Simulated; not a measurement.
# The crystal structure of LaCo₂P₂

LaCo₂P₂ in the tetragonal space group I4/mmm; a = 3.778 Å and c = 11.225 Å. The picture shows the structure after relaxing cell and atoms with PBE.

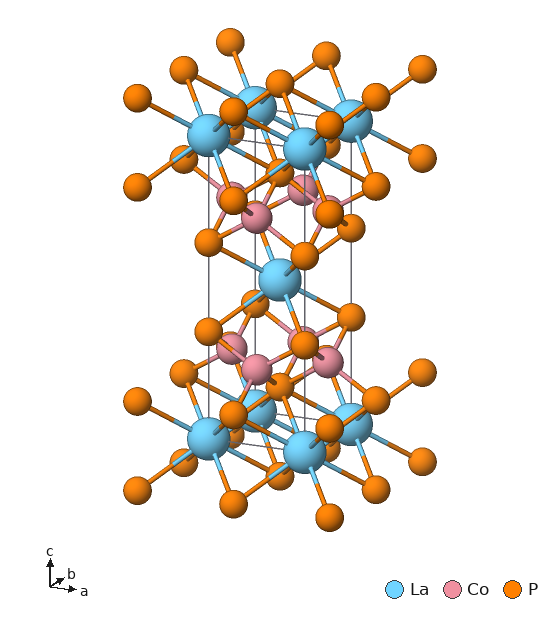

Thin lines mark the conventional cell. Atoms beyond the cell are drawn where they complete the neighbours of those inside.

## Read from the plot

1. By how many P atoms is La surrounded, and in which shape?
2. How many P atoms surround each Co, and how are they arranged?
3. And seen from P: to which atoms is it bound?

## Answers

1. Eight P, at the corners of a cube, 3.14 Å away.
2. Four P, at the corners of a distorted tetrahedron, 2.21 Å away.
3. To four Co and four La.

The run (cell relaxation, PBE, spin-polarised, LaCo2P2, 5 atoms, k-mesh 12×12×12, cutoff 420 eV) took 68 s on 8 threads of Arm Neoverse V2, shared host.
